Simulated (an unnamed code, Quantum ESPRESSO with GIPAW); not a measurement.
# 19F assignment in KY3F10

The values are calculated: DFT, PBEsol, plane-wave PAW (pslibrary 1.0.0 recipes), scalar-relativistic, GIPAW shieldings (Quantum ESPRESSO with GIPAW, a patched development version). Reference lines, from the same functional and files: 19F: δ = (90.6 − σ) / 1.258, zero at CFCl3, fitted to 14 measured values, from BaF2, BaLiF3, CdF2, InF3, K3YF6, KF, LiF, MgF2 and NaF and others, with a scatter of 7.1 ppm r.m.s. (CaF2, LaF3 and ScF3 fall off this line, as semilocal functionals put their cations' empty d or f shells too low, and are left out), on σ without the shape term. Kinds of site that fitted badly were split off after the misses were seen, so the scatter is that of the points kept. Spans are on the shift scale.

```
Y K F
1.0
     4.46946    2.58045    3.33994
    -4.46946    2.58045    3.33994
     0.00000   -5.16089    3.33994
Y K F
3 1 10
Direct
  0.99275 0.51682 0.51682
  0.51682 0.99275 0.51682
  0.51682 0.51682 0.99275
  0.06341 0.06341 0.06341
  0.77709 0.49179 0.77709
  0.77709 0.77709 0.49179
  0.82560 0.18772 0.47193
  0.82560 0.47193 0.18772
  0.49179 0.77709 0.77709
  0.47193 0.18772 0.82560
  0.47193 0.82560 0.18772
  0.32173 0.32173 0.32173
  0.18772 0.47193 0.82560
  0.18772 0.82560 0.47193
```

The cell is a computed entry of the Materials Project; it need not be the form that is stable at ambient conditions. The coordinates shown are those after relaxation (atoms relaxed).

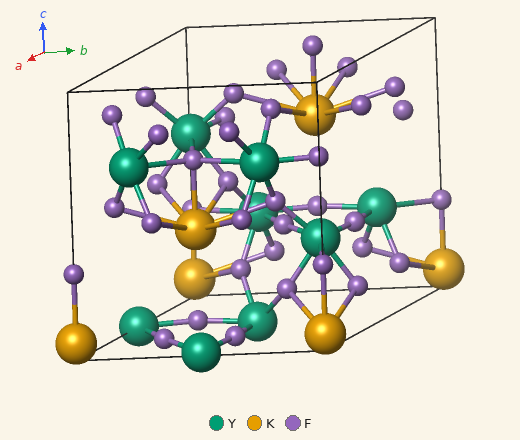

The structure (yttrium teal, potassium orange, fluorine purple). Bonds to atoms that aren't drawn are left out. Some periodic images of atoms are drawn too.

The F sites:

| site | atom no. | atoms in cell | site symmetry | surroundings | bonds (Å) |
| --- | --- | --- | --- | --- | --- |
| F(1) | 5 | 3 | m | bound to Y2 | 2.142 |
| F(2) | 7 | 6 | 1 | bound to Y2K | 2.21 to 3.06 |
| F(3) | 12 | 1 | 3m | bound to KY3 | 2.59 to 2.71 |

The lines to be assigned:

```csv
line,δ_iso (ppm),relative area,span (ppm),skew
A,5.3,3,270.0,0.67
B,-40.3,6,220.7,0.81
C,-148.4,1,13.8,-1.00
```

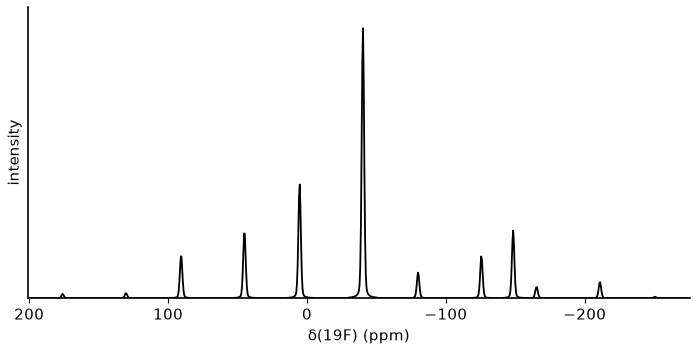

Simulated spectrum: 19F MAS at 40 kHz, 11.7 T (468.9 MHz), lines broadened by 2 ppm; rigid lattice, with dipolar and J couplings left out. Lines over 1.5 % of the strongest (ppm: area): 175.9: 0.02, 130.3: 0.02, 90.6: 0.16, 45.0: 0.26, 5.3: 0.42, -40.3: 1.00, -80.0: 0.10, -125.6: 0.16, -148.4: 0.25, -165.3: 0.04, -210.9: 0.06.

Assign each line to a crystallographic site.

The calculated assignment is A is F(1) (bound to Y2); B is F(2) (bound to Y2K); C is F(3) (bound to KY3). The areas settle A, B and C, whose multiplicities are unique. F(3) lies on an axis of order three or more, which demands an axial or isotropic tensor.

Measured cost of this study's runs, whether or not they are used above (PBEsol, KY3F10, 14 atoms, k-mesh 3×3×3, cutoff 55 Ry), all on 4 MPI ranks of Arm Neoverse V2, shared host:

| program | run | wall time |
| --- | --- | --- |
| Quantum ESPRESSO | SCF | 50 s |
| Quantum ESPRESSO's gipaw.x | NMR shieldings | 8.9 min |

Each time is that of one step. Some steps read the files of earlier runs, which need not all be listed here.

[Banner, clock, file and message-heading lines were taken out of the pw.x and gipaw.x logs.]

[Logs are printed without paths, hosts, clocks, repeated set-up lines and the standing remarks that a program may print on its own settings, such as how far it seeks lower states.]

[Hosts, paths, dates, database ids (printed as entryN), source tags and the programs' standing remarks are cut or masked in the printed files.]

[This study's Quantum ESPRESSO runs used a patched development version (8.0dev).]
